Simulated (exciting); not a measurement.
# Zr L₃-edge absorption of ZrO2 (Cubic zirconia), all-electron BSE, part 2 of 3

Aim: the Zr L₃ absorption edge of ZrO2 (Cubic zirconia) with the electron–hole interaction treated explicitly, and what each term of the kernel does.

exciting sodium; X-ray absorption, core-level Bethe-Salpeter equation, exchange and statically screened direct term, Tamm-Dancoff, all-electron LAPW+lo PBE.

So far. Step 3 (A richer basis for the empty states): Against the first ground state the total energy moves by -11 meV an atom and the gap by 0.00 eV.

The database entry behind the starting cell differs from later determinations by our own check (about 0.5 % short), so it need not match the best structure at ambient conditions.

## (4) Screening, kernels and BSE for Zr atom 1

The absorber has 8 O at 2.20 Å (cubic, site symmetry m-3m).

Input file input.xml:

```
<input>
  <title>ZrO2</title>
  <structure speciespath="." autormt="false" epslat="1.0e-5">
    <crystal>
      <basevect>0.0000000000 4.7904557250 4.7904557250</basevect>
      <basevect>4.7904557250 0.0000000000 4.7904557250</basevect>
      <basevect>4.7904557250 4.7904557250 0.0000000000</basevect>
    </crystal>
    <species speciesfile="Zr.xml" rmt="2.240">
      <atom coord="0.0000000000 0.0000000000 0.0000000000"/>
    </species>
    <species speciesfile="O.xml" rmt="1.784">
      <atom coord="0.7500000000 0.7500000000 0.7500000000"/>
      <atom coord="0.2500000000 0.2500000000 0.2500000000"/>
    </species>
  </structure>
  <groundstate do="skip" xctype="GGA_PBE" ngridk="5 5 5" rgkmax="7" gmaxvr="14" nempty="8" swidth="0.001" maxscl="100" epsengy="1e-5"/>
  <xs xstype="BSE" ngridk="4 4 4" ngridq="4 4 4" vkloff="0.097 0.273 0.493" rgkmax="7" nempty="23" gqmax="3" lmaxapwwf="5" lmaxemat="3" broad="0.02903" tevout="true">
    <energywindow intv="79.329 80.946" points="439"/>
    <screening screentype="full" nempty="39"/>
    <BSE xas="true" xasspecies="1" xasatom="1" xasedge="L3" bsetype="singlet" nstlxas="1 19"/>
    <qpointset>
      <qpoint>0 0 0</qpoint>
    </qpointset>
    <plan>
      <doonly task="xsgeneigvec"/>
      <doonly task="writepmatxs"/>
      <doonly task="scrgeneigvec"/>
      <doonly task="scrwritepmat"/>
      <doonly task="screen"/>
      <doonly task="scrcoulint"/>
    </plan>
  </xs>
</input>
```

Input file input.xml for the exchange start (cutoff and plan only):

```
  gqmax="2"
  <plan>
    <doonly task="exccoulint"/>
  </plan>
```

Input file input.xml for the last start (plan only):

```
  <plan>
    <doonly task="bse"/>
  </plan>
```

Launch:

```bash
OMP_NUM_THREADS=1 mpirun -n 4 exciting
OMP_NUM_THREADS=1 mpirun -n 4 exciting
OMP_NUM_THREADS=4 exciting
```

Numbers of over 12 decimals in the logs are rounded to 6 here.

The log of the run:

```text
| EXCITING SODIUM started for task xsgeneigvec ( 301)                          =
One-shot GS runs for BSE calculations
One-shot GS runs for k+qmt/2 grids
Info(xsgeneigvec): Generating eigenvectors for Q-point      1
Info(xsgeneigvec): Generation of eigenvectors finished
| EXCITING SODIUM started for task writepmatxs ( 320)                          =
Info(writepmatxs): Momentum matrix elements finished
| EXCITING SODIUM started for task scrgeneigvec ( 401)                         =
One-shot GS runs for BSE calculations
One-shot GS runs for k+qmt/2 grids
Info(xsgeneigvec): Generating eigenvectors for Q-point      1
Using screening GS parameters.
Info(xsgeneigvec): Generation of eigenvectors finished
| EXCITING SODIUM started for task scrwritepmat ( 420)                         =
Info(writepmatxs): Momentum matrix elements finished
Info(scrwritepmat): Momentum matrix elements for screening finished
| EXCITING SODIUM started for task screen ( 430)                               =
Info(screenlauncher): Calculating screening for unshifted q-grid.
Info(screenlauncher): Number of q points:       8
Info(screenlauncher): lowest (partially)  unoccupied state:     13
Info(screenlauncher): highest (partially) occupied state  :     12
Info(screenlauncher): number of occupied states considered:   12
Info(screenlauncher): number of unoccupied states considered:   40
Info(screenlauncher): Starting loop over q-points
Info(screenlauncher): Screening for unshifted q-grid finished
Info(screenlauncher): Screening finished
| EXCITING SODIUM started for task scrcoulint ( 440)                           =
Info(scrcoulintlauncher): Setting up screened Coulomb interaction matrix W.
Info(scrcoulintlauncher): Using momentum transfer vectors from list :   1 to  1
Info(scrcoulintlauncher): Calculating screened Coulomb interaction matrix W
Info(scrcoulintlauncher): Momentum transfer list index: iqmt=  1
Info(scrcoulintlauncher): Momentum transfer: vqmtl=   0.000   0.000   0.000
Info(scrcoulintlauncher): Calculating RR block of W
Info(scrcoulint): Inspecting occupations...
Info(setranges_modxs): Number of non-reduced k-points:       64
Info(setranges_modxs): Number of states considered:       36
Info(setranges_modxs): Number of (partially) occupied states:       28
Info(setranges_modxs): Highest (partially) occupied states:       12
Info(setranges_modxs): Number of (partially) unoccupied states:       24
Info(setranges_modxs): Lowest (partially) unoccupied states:       13
Info(scrcoulint): Selecting transitions...
Info(select_transitions): Inspecting transitions in the  band interval:
  lowest occupied state:   7
  highest occupied state:  10
  lowest unoccupied state:  13
  highest unoccupied state:  31
  Opening gap with a scissor of:      0.000/H      0.000/eV
Info(select_transitions): Number of participating transitions:    4864
Info(scrcoulint): Size of file SCCLI will be about     0.179024 GB
Info(scrcoulint): Using q-grid
Info(scrcoulint): Number of reduced q-points:      8
Info(scrcoulint): Number of non-reduced q-points:     64
Info(scrcoulint): Calculating W(G1,G2,qr) fourier coefficients
Info(scrcoulint): Calculating W matrix elements
Info(scrcoulintlauncher): Screened coulomb interaction finished for iqmt=   1
| EXCITING SODIUM started for task exccoulint ( 441)                           =
Info(exccoulintlauncher): Setting up exchange interaction matrix V.
Info(exccoulintlauncher): Using momentum transfer vectors from list :   1 to  1
Info(exccoulintlauncher):Calculating exchange interaction matrix V
Info(exccoulintlauncher): Momentum transfer list index: iqmt=  1
Info(exccoulintlauncher): Momentum transfer: vqmtl=   0.000   0.000   0.000
Info(exccoulintlauncher): Calculating RR block of V
Info(exccoulint): Inspecting occupations...
Info(setranges_modxs): Number of non-reduced k-points:       64
Info(setranges_modxs): Number of states considered:       36
Info(setranges_modxs): Number of (partially) occupied states:       28
Info(setranges_modxs): Highest (partially) occupied states:       12
Info(setranges_modxs): Number of (partially) unoccupied states:       24
Info(setranges_modxs): Lowest (partially) unoccupied states:       13
Info(exccoulint): Selecting transitions...
Info(select_transitions): Inspecting transitions in the  band interval:
  lowest occupied state:   7
  highest occupied state:  10
  lowest unoccupied state:  13
  highest unoccupied state:  31
  Opening gap with a scissor of:      0.000/H      0.000/eV
Info(select_transitions): Number of participating transitions:    4864
Info(exccoulint): Size of file EXCLI will be about     0.179024 GB
Info(exccoulint): Generating plane wave matrix elements for momentum transfer iqmt=   1
  Timing (in seconds)	   :     123.190
Info(exccoulint): Generating V matrix elements
Info(exccoulint): Zeroing Coulomb potential at G+qmt index:  1
Info(exccoulintlauncher): Exchange interaction finished for iqmt=   1
| EXCITING SODIUM started for task bse ( 445)                                  =
Info(bselauncher): Init time:    0.621428
Info(bselauncher): Setting up and diagonalizing BSE Hamiltonian.
Info(bselauncher): Using momentum transfer vectors from list :   1 to  1
Info(bselauncher): Distributing qmt-points over   1 processes.
Info(bselauncher): BSE type: singlet
Info(bselauncher): Momentum transfer list index: iqmt=  1
Info(bselauncher): Momentum transfer: vqmtl=   0.000   0.000   0.000
Info(bse): Inspecting occupations...
Info(setranges_modxs): Number of non-reduced k-points:       64
Info(setranges_modxs): Number of states considered:       36
Info(setranges_modxs): Number of (partially) occupied states:       28
Info(setranges_modxs): Highest (partially) occupied states:       12
Info(setranges_modxs): Number of (partially) unoccupied states:       24
Info(setranges_modxs): Lowest (partially) unoccupied states:       13
Info(select_transitions): Inspecting transitions in the  band interval:
  lowest occupied state:   7
  highest occupied state:  10
  lowest unoccupied state:  13
  highest unoccupied state:  31
  Opening gap with a scissor of:      0.000/H      0.000/eV
Info(select_transitions): Number of participating transitions:    4864
Info(bse): Selecting transitions...
Info(bse):bsegap (eV):  2170.789668
Info(bse): Assembling BSE matrix
  RR/RA blocks of global BSE-Hamiltonian:
  Size of the Hamiltonian:    4864
  Number of k-points:      64
  Distributing matrix to   1 processes
  Local matrix shape   4864 x  4864
Info(bse): max local RAM needed for BSE matrices ~     0.352539 GB
Info(setup_bse_block): Setting up RR part of hamiltonian
Info(setup_bse_block): Singlet spin state
Info(bse): Diagonalizing RR Hamiltonian (TDA)
Info(bse): Invoking Lapack routine ZHEEVR
      4864 eigen solutions found in the interval:
         i1=       1 i2=    4864
Info(bse): Writing excition energies and oscillator strengths to text file.
Info(makespectrum_dist): Making spectrum using formula for coupling with time reversed AR basis.
Info(makespectrum_dist): Using formalism for vanishing momentum transfer.
Info(writederived): Writing quantities derived from the macroscopic dielectric function.
Info(bselauncher): Spectrum finished for iqmt=  1
Info(bselauncher): All done for BSE type singlet
```

Elapsed: 5.7 min, on 4 MPI ranks of Arm Neoverse V1, shared host.

Wall time by task: xsgeneigvec 3.9 s, writepmatxs 6.2 s, scrgeneigvec 2.8 s, scrwritepmat 2.3 s, screen 30 s, scrcoulint 1.9 min, exccoulint 2.1 min, bse 52 s.

The Zr L₃ spectrum of Zr atom 1 (energy from the Kohn–Sham onset, core level to the lowest empty state found on the meshes used, 2170.66 eV; the ground-state mesh sets it, and the shifted mesh has its lowest transition 0.13 eV above it; Im ε scaled to the maximum of the singlet run; cut below the end of the band set):

| E (eV) | Im ε |
| --- | --- |
| -9.0 | 0.02 |
| -8.0 | 0.03 |
| -7.0 | 0.05 |
| -6.0 | 0.08 |
| -5.0 | 0.17 |
| -4.0 | 0.50 |
| -3.0 | 0.69 |
| -2.0 | 0.58 |
| -1.0 | 0.98 |
| 0.0 | 0.46 |
| 1.0 | 0.24 |
| 2.0 | 0.12 |
| 3.0 | 0.10 |
| 4.0 | 0.08 |
| 5.0 | 0.05 |
| 6.0 | 0.05 |
| 7.0 | 0.05 |
| 8.0 | 0.05 |
| 9.0 | 0.05 |
| 10.0 | 0.04 |
| 11.0 | 0.04 |
| 12.0 | 0.04 |
| 13.0 | 0.05 |
| 14.0 | 0.07 |
| 15.0 | 0.09 |
| 16.0 | 0.09 |
| 17.0 | 0.07 |
| 18.0 | 0.05 |
| 19.0 | 0.05 |
| 20.0 | 0.05 |
| 21.0 | 0.05 |
| 22.0 | 0.06 |
| 23.0 | 0.06 |
| 24.0 | 0.06 |

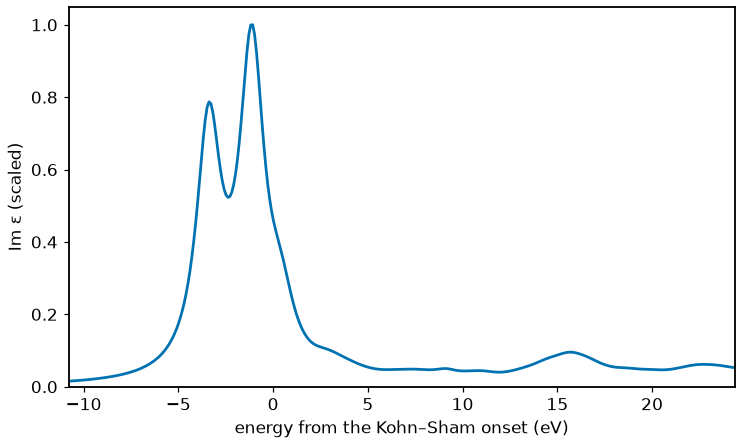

The Zr L₃ edge of Zr atom 1.

Maxima (height): -3.4 eV (0.79), -1.1 eV (1.00) and 15.7 eV (0.10).

The Hamiltonian has 4864 rows. The lowest groups of eigenvalues and the brightest ones, on the scale above (the program counts from the shifted mesh's onset, 0.13 eV higher). Core spinors bring spin-forbidden partners, so dark means forbidden by spin or by symmetry, and the shifted mesh splits states that symmetry would keep together:

| energy (eV) | states within 10 meV | relative strength |
| --- | --- | --- |
| -3.405 | 2 | 0.80 |
| -3.389 | 4 | 0.89 |
| -3.372 | 2 | dark |
| -1.131 | 2 | 1.00 |
| -1.118 | 6 | 0.97 |
| -1.100 | 4 | 0.25 |
| 0.493 | 8 | 0.036 |
| 9.145 | 4 | 0.043 |

## (5) Independent particles

Edit input.xml of step 4 so:

```diff
@@ -20,3 +20,3 @@
     <screening screentype="full" nempty="39"/>
-    <BSE xas="true" xasspecies="1" xasatom="1" xasedge="L3" bsetype="singlet" nstlxas="1 19"/>
+    <BSE xas="true" xasspecies="1" xasatom="1" xasedge="L3" bsetype="IP" nstlxas="1 19"/>
     <qpointset>
@@ -25,8 +25,3 @@
     <plan>
-      <doonly task="xsgeneigvec"/>
-      <doonly task="writepmatxs"/>
-      <doonly task="scrgeneigvec"/>
-      <doonly task="scrwritepmat"/>
-      <doonly task="screen"/>
-      <doonly task="scrcoulint"/>
+      <doonly task="bse"/>
     </plan>
```

Launch:

```bash
OMP_NUM_THREADS=4 exciting
```

The log of the run:

```text
| EXCITING SODIUM started for task bse ( 445)                                  =
Info(bselauncher): Init time:    0.620227
Info(bselauncher): Setting up and diagonalizing BSE Hamiltonian.
Info(bselauncher): Using momentum transfer vectors from list :   1 to  1
Info(bselauncher): Distributing qmt-points over   1 processes.
Info(bselauncher): BSE type: IP
Info(bselauncher): Momentum transfer list index: iqmt=  1
Info(bselauncher): Momentum transfer: vqmtl=   0.000   0.000   0.000
Info(bse): Inspecting occupations...
Info(setranges_modxs): Number of non-reduced k-points:       64
[...]
highest unoccupied state:  31
  Opening gap with a scissor of:      0.000/H      0.000/eV
Info(select_transitions): Number of participating transitions:    4864
Info(bse): Selecting transitions...
Info(bse):bsegap (eV):  2170.789668
Info(bse): IP requested, nothing much to do
Info(bse): Writing excition energies and oscillator strengths to text file.
Info(makespectrum_dist): Making spectrum using formula for coupling with time reversed AR basis.
Info(makespectrum_dist): Using formalism for vanishing momentum transfer.
Info(writederived): Writing quantities derived from the macroscopic dielectric function.
Info(bselauncher): Spectrum finished for iqmt=  1
Info(bselauncher): All done for BSE type IP
```

Elapsed: 1.5 s, on 4 threads.

Maxima (height): 0.9 eV (0.58), 4.1 eV (0.62) and 17.5 eV (0.14). Against the singlet run the r.m.s. difference is 105 %. Moving the earlier curve by +4.7 eV leaves 31 %. The highest maximum lies at 4.1 eV (0.62), against -1.1 eV (1.00).

## (6) Exchange alone

Edit input.xml of step 5 so:

```diff
@@ -20,3 +20,3 @@
     <screening screentype="full" nempty="39"/>
-    <BSE xas="true" xasspecies="1" xasatom="1" xasedge="L3" bsetype="IP" nstlxas="1 19"/>
+    <BSE xas="true" xasspecies="1" xasatom="1" xasedge="L3" bsetype="RPA" nstlxas="1 19"/>
     <qpointset>
```

Launch:

```bash
OMP_NUM_THREADS=4 exciting
```

The log of the run:

```text
| EXCITING SODIUM started for task bse ( 445)                                  =
Info(bselauncher): Init time:    0.620681
Info(bselauncher): Setting up and diagonalizing BSE Hamiltonian.
Info(bselauncher): Using momentum transfer vectors from list :   1 to  1
Info(bselauncher): Distributing qmt-points over   1 processes.
Info(bselauncher): BSE type: RPA
Info(bselauncher): Momentum transfer list index: iqmt=  1
Info(bselauncher): Momentum transfer: vqmtl=   0.000   0.000   0.000
Info(bse): Inspecting occupations...
Info(setranges_modxs): Number of non-reduced k-points:       64
[...]
Info(setup_bse_block): Setting up RR part of hamiltonian
Info(setup_bse_block): Using RPA approximation
Info(bse): Diagonalizing RR Hamiltonian (TDA)
Info(bse): Invoking Lapack routine ZHEEVR
      4864 eigen solutions found in the interval:
         i1=       1 i2=    4864
Info(bse): Writing excition energies and oscillator strengths to text file.
Info(makespectrum_dist): Making spectrum using formula for coupling with time reversed AR basis.
Info(makespectrum_dist): Using formalism for vanishing momentum transfer.
Info(writederived): Writing quantities derived from the macroscopic dielectric function.
Info(bselauncher): Spectrum finished for iqmt=  1
Info(bselauncher): All done for BSE type RPA
```

Run time: 57 s. Hardware: 4 threads.

Maxima (height): 0.9 eV (0.58), 4.1 eV (0.62) and 17.5 eV (0.14). The spectrum is that of the independent-particle run within 1 %.

## (7) A changed run

In this try the input is made faulty on purpose, to show what that does.

Edit input.xml of step 6 so:

```diff
@@ -19,4 +19,4 @@
     <energywindow intv="79.329 80.946" points="439"/>
-    <screening screentype="full" nempty="39"/>
-    <BSE xas="true" xasspecies="1" xasatom="1" xasedge="L3" bsetype="RPA" nstlxas="1 19"/>
+    <screening screentype="full" nempty="3"/>
+    <BSE xas="true" xasspecies="1" xasatom="1" xasedge="L3" bsetype="singlet" nstlxas="1 19"/>
     <qpointset>
@@ -25,3 +25,6 @@
     <plan>
-      <doonly task="bse"/>
+      <doonly task="scrgeneigvec"/>
+      <doonly task="scrwritepmat"/>
+      <doonly task="screen"/>
+      <doonly task="scrcoulint"/>
     </plan>
```

Input file input.xml for the last start (plan only):

```
  <plan>
    <doonly task="bse"/>
  </plan>
```

Launch:

```bash
OMP_NUM_THREADS=1 mpirun -n 4 exciting
OMP_NUM_THREADS=4 exciting
```

The log of the run:

```text
| EXCITING SODIUM started for task scrgeneigvec ( 401)                         =
One-shot GS runs for BSE calculations
One-shot GS runs for k+qmt/2 grids
Info(xsgeneigvec): Generating eigenvectors for Q-point      1
Using screening GS parameters.
Info(xsgeneigvec): Generation of eigenvectors finished
| EXCITING SODIUM started for task scrwritepmat ( 420)                         =
Info(writepmatxs): Momentum matrix elements finished
Info(scrwritepmat): Momentum matrix elements for screening finished
| EXCITING SODIUM started for task screen ( 430)                               =
[...]
Info(setup_bse_block): Setting up RR part of hamiltonian
Info(setup_bse_block): Singlet spin state
Info(bse): Diagonalizing RR Hamiltonian (TDA)
Info(bse): Invoking Lapack routine ZHEEVR
      4864 eigen solutions found in the interval:
         i1=       1 i2=    4864
Info(bse): Writing excition energies and oscillator strengths to text file.
Info(makespectrum_dist): Making spectrum using formula for coupling with time reversed AR basis.
Info(makespectrum_dist): Using formalism for vanishing momentum transfer.
Info(writederived): Writing quantities derived from the macroscopic dielectric function.
Info(bselauncher): Spectrum finished for iqmt=  1
Info(bselauncher): All done for BSE type singlet
```

The job ended after 3.1 min (4 MPI ranks).

The input has a fault: far too few empty states in the screening. Against the singlet run the r.m.s. difference is 77 %. Moving the earlier curve by -1.9 eV leaves 12 %. The highest maximum lies at -2.9 eV (1.13), against -1.1 eV (1.00). The first bright state moves from -3.41 to -5.33 eV. Too few states underscreen, so the attraction is too strong.

| E (eV) | first run | this run |
| --- | --- | --- |
| -10.0 | 0.02 | 0.03 |
| -9.0 | 0.02 | 0.05 |
| -8.0 | 0.03 | 0.08 |
| -7.0 | 0.05 | 0.17 |
| -6.0 | 0.08 | 0.49 |
| -5.0 | 0.17 | 0.76 |
| -4.0 | 0.50 | 0.56 |
| -3.0 | 0.69 | 1.12 |
| -2.0 | 0.58 | 0.50 |
| -1.0 | 0.98 | 0.19 |
| 0.0 | 0.46 | 0.13 |
| 1.0 | 0.24 | 0.08 |
| 2.0 | 0.12 | 0.06 |
| 3.0 | 0.10 | 0.05 |
| 4.0 | 0.08 | 0.04 |
| 5.0 | 0.05 | 0.04 |
| 6.0 | 0.05 | 0.04 |
| 7.0 | 0.05 | 0.04 |
| 8.0 | 0.05 | 0.04 |
| 9.0 | 0.05 | 0.04 |
| 10.0 | 0.04 | 0.04 |
| 11.0 | 0.04 | 0.04 |
| 12.0 | 0.04 | 0.04 |
| 13.0 | 0.05 | 0.05 |
| 14.0 | 0.07 | 0.07 |
| 15.0 | 0.09 | 0.08 |
| 16.0 | 0.09 | 0.07 |
| 17.0 | 0.07 | 0.05 |
| 18.0 | 0.05 | 0.04 |
| 19.0 | 0.05 | 0.04 |
| 20.0 | 0.05 | 0.04 |
| 21.0 | 0.05 | 0.04 |
| 22.0 | 0.06 | 0.05 |
| 23.0 | 0.06 | 0.05 |
| 24.0 | 0.06 | 0.05 |

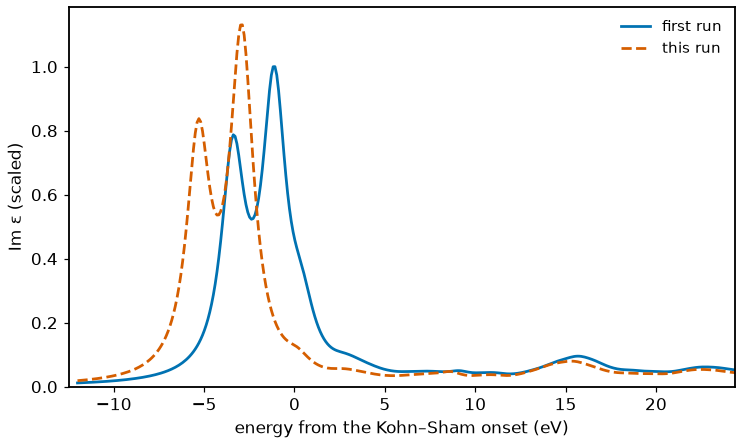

This run beside the first singlet run.

(Part 2 of 3 ends here.)

[Banner, clock and machine lines of the logs are left out without a mark of their own.]

[Logs are printed without paths, hosts, clocks, repeated set-up lines and the standing remarks that a program may print on its own settings, such as how far it seeks lower states.]

[Hosts, paths, dates, database ids (printed as entryN), source tags and the programs' standing remarks are cut or masked in the printed files.]
